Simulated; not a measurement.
# NbF₂ (doublet): relaxing a cheap start

Where does this start of NbF₂ (doublet) end when it is relaxed?

Program: an electronic-structure code, Gaussian basis. Level of theory: UKS PBE0/def2-TZVP. These are calculated values, not measurements.

### Step 1. Starting geometry

3 atoms, charge 0, spin multiplicity 2.

Atoms are counted from 1 here; the program's logs count them from 0.

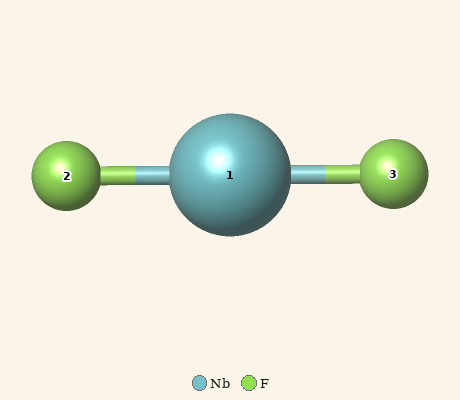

Start geometry, drawn with niobium teal, fluorine green; atoms are numbered from 1 in the order of the file.

The start was built by rule and, where that kept it together, relaxed with GFN2-xTB. Sticks and bond lists go by distance. No spin-orbit coupling is included. Elements past krypton take def2 core potentials.

### Step 2. The run

The input, in.yaml:

```yaml
crystal:
  periodic: [false, false, false]
  atoms:
    - {symbol: Nb, position_ang: [0.000000, 0.000000, 0.000000]}
    - {symbol: F, position_ang: [0.000000, 0.000000, 1.721635]}
    - {symbol: F, position_ang: [0.000000, 0.000000, -1.721635]}
basis:
  gaussian: {orbitals: def2-TZVP}
magnetization: {spin_polarized: true, initial_magnetization: 1}
hamiltonian: {xc: pbe0}
relax: {f_tol: 0.004, max_steps: 80}
```

The run is started by

```console
$ dft run in.yaml --threads 1 --pin off --events-out ev --progress --plain --max-ram 2176MiB
```

Standard output:

```text
Functional definition: PBE0
  name "PBE0"
  cite "Adamo & Barone, J. Chem. Phys. 110, 6158 (1999) doi:10.1063/1.478522"
  cite "Perdew, Burke & Ernzerhof, Phys. Rev. Lett. 77, 3865 (1996) doi:10.1103/PhysRevLett.77.3865"
  parent pbe
  parameter a = 0.25
  parameter kappa = 0.804
  parameter beta = 0.06672455060314922
  exchange = (1 - a)*pbe_x(kappa = kappa, mu = beta*pi^2/3) + a*exact_x
  correlation = pbe_c(beta = beta)
683 factors; their error is unknown
mean field evaluation 1: about -6977.2075 eV, gradient 3.4e1 eV
mean field evaluation 2: about -6965.5046 eV, gradient 7.2e1 eV
mean field evaluation 4: about -6980.5458 eV, gradient 1.3e0 eV
mean field evaluation 8: about -6980.5983 eV, gradient 1.2e-1 eV
mean field evaluation 16: about -6980.9644 eV, gradient 2.2e0 eV
mean field evaluation 32: about -6980.6281 eV, gradient 6.6e-2 eV
mean field -6981.40906036 eV, -256.5620507992 hartree, gradient 1.3e-5 eV, S^2 1.737370; 6 other end points of the search recorded, 0 dependent functions left out
the calculation of the forces begins
reference -6981.40910077 eV, -256.5620522844 hartree; 16, 15 occupied and 86, 87 virtual orbitals, 683 factors
relax step   1: F+E_penalty+E_count = -6981.40906036 eV  Δ(F+E_penalty+E_count) = +0.000e0 eV  max|allowed force component| = 6.979e0 eV/Å  Δτ_max = 0.0000 Å  (205 SCF iters, accepted)
these checks for a lower state are left out or cut short: starts, cluster_reference, orbital_swaps, neighbouring_geometries, increment
683 factors; their error is unknown
mean field -6982.30374182 eV, -256.5949297364 hartree, gradient 2.0e-5 eV, S^2 1.747834; 0 other end points of the search recorded, 0 dependent functions left out
the calculation of the forces begins
reference -6982.30378397 eV, -256.5949312855 hartree; 16, 15 occupied and 86, 87 virtual orbitals, 683 factors
relax step   2: F+E_penalty+E_count = -6982.30374182 eV  Δ(F+E_penalty+E_count) = -8.947e-1 eV  max|allowed force component| = 1.015e0 eV/Å  Δτ_max = 0.1213 Å  (52 SCF iters, accepted)
these checks for a lower state are left out or cut short: starts, cluster_reference, orbital_swaps, neighbouring_geometries, increment
683 factors; their error is unknown
mean field evaluation 64: about -6982.3338 eV, gradient 5.4e-5 eV
mean field -6982.33381390 eV, -256.5960348652 hartree, gradient 2.5e-5 eV, S^2 1.749165; 0 other end points of the search recorded, 0 dependent functions left out
the calculation of the forces begins
reference -6982.33385620 eV, -256.5960364194 hartree; 16, 15 occupied and 86, 87 virtual orbitals, 683 factors
relax step   3: F+E_penalty+E_count = -6982.33381390 eV  Δ(F+E_penalty+E_count) = -3.007e-2 eV  max|allowed force component| = 1.531e-1 eV/Å  Δτ_max = 0.0262 Å  (52 SCF iters, accepted)
these checks for a lower state are left out or cut short: starts, cluster_reference, orbital_swaps, neighbouring_geometries, increment
683 factors; their error is unknown
mean field -6982.33458640 eV, -256.5960632540 hartree, gradient 2.6e-5 eV, S^2 1.749395; 0 other end points of the search recorded, 0 dependent functions left out
the calculation of the forces begins
reference -6982.33462872 eV, -256.5960648090 hartree; 16, 15 occupied and 86, 87 virtual orbitals, 683 factors
relax step   4: F+E_penalty+E_count = -6982.33458640 eV  Δ(F+E_penalty+E_count) = -7.725e-4 eV  max|allowed force component| = 2.376e-3 eV/Å  Δτ_max = 0.0051 Å  (50 SCF iters, accepted)
683 factors; their error is unknown
mean field evaluation 96: about -6977.2504 eV, gradient 3.6e1 eV
mean field evaluation 128: about -6981.5494 eV, gradient 4.2e0 eV
mean field -6982.33458640 eV, -256.5960632540 hartree, gradient 2.7e-5 eV, S^2 1.749395; 9 other end points of the search recorded, 0 dependent functions left out
the calculation of the forces begins
reference -6982.33462872 eV, -256.5960648090 hartree; 16, 15 occupied and 86, 87 virtual orbitals, 683 factors
Total energy: -6982.33462872 eV, -256.5960648090 hartree
Atom 0 at     0.000000    -0.000000    -0.000000 Å, force     0.000000     0.000000    -0.000000 eV/Å
Atom 1 at    -0.000000     0.000000     1.874250 Å, force    -0.000000    -0.000000    -0.002375 eV/Å
Atom 2 at    -0.000000     0.000000    -1.874250 Å, force    -0.000000    -0.000000     0.002375 eV/Å
Dipole moment:     0.000000     0.000000     0.000000 e Å
```

It took 45 s on 1 thread of Arm Neoverse V2, shared host; peak memory 0.25 GiB.

The steps of the relaxation:

```csv
step,energy from step 1 (eV),largest force component (eV/Å)
1,0.0000,6.9790
2,-0.8947,1.0151
3,-0.9248,0.1531
4,-0.9255,0.0024
```

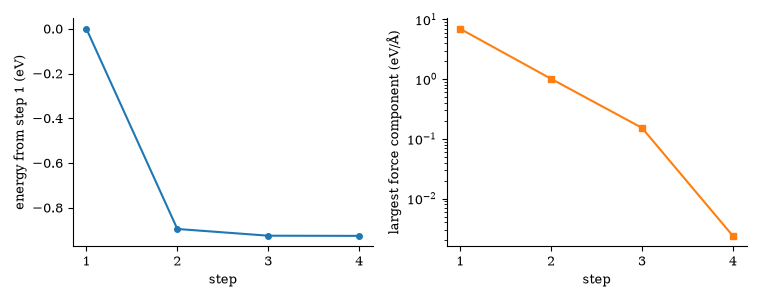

Energy and largest force along the relaxation.

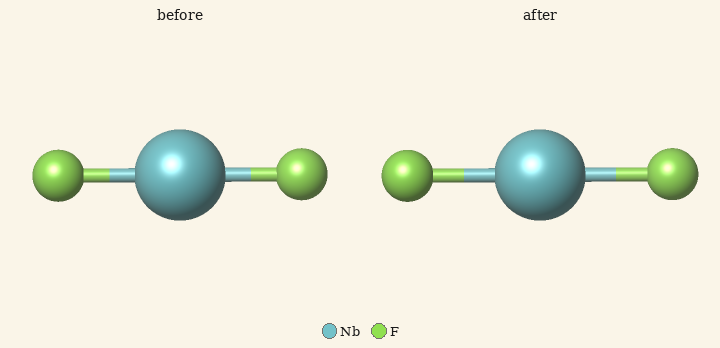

The geometry before (left) and after (right).

Distances of close pairs at the start and the end, largest changes first:

```csv
bond,before (Å),after (Å),change (Å)
Nb1–F2,1.722,1.874,+0.153
Nb1–F3,1.722,1.874,+0.153
```

Mulliken charges at the end point, from the report:

```csv
atom,value (e)
Nb1,0.97
F2,-0.49
F3,-0.49
```

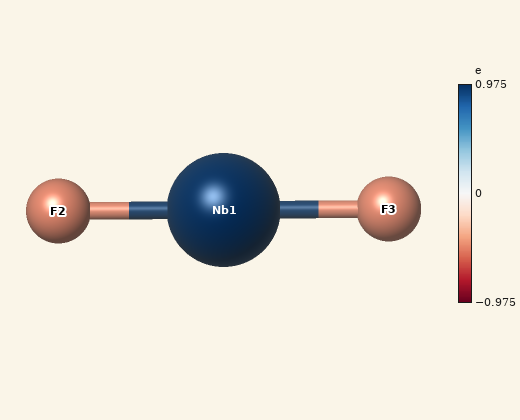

Mulliken charges at the end point, from the report, as colours on the atoms.

At the end: Bond lengths: Nb1–F2 1.874 Å, Nb1–F3 1.874 Å. Angles: F2–Nb1–F3 180.0°.

### Step 3. What came out

| quantity | value |
| --- | --- |
| steps | 4 |
| energy gained | 0.926 eV |
| shift from the start (rms) | 0.125 Å |
| total energy | -6982.3346 eV |
| dipole moment | 0.00 D |
| ⟨S²⟩ | 1.749 |

What this shows: The bonds of the start are those of the end. Nb1–F2 went from 1.722 to 1.874 Å. The determinant is spin-contaminated (excess 1.00). No vibrations were run, so this is a stationary point, not a proven minimum, and this spin need not be the ground state's.
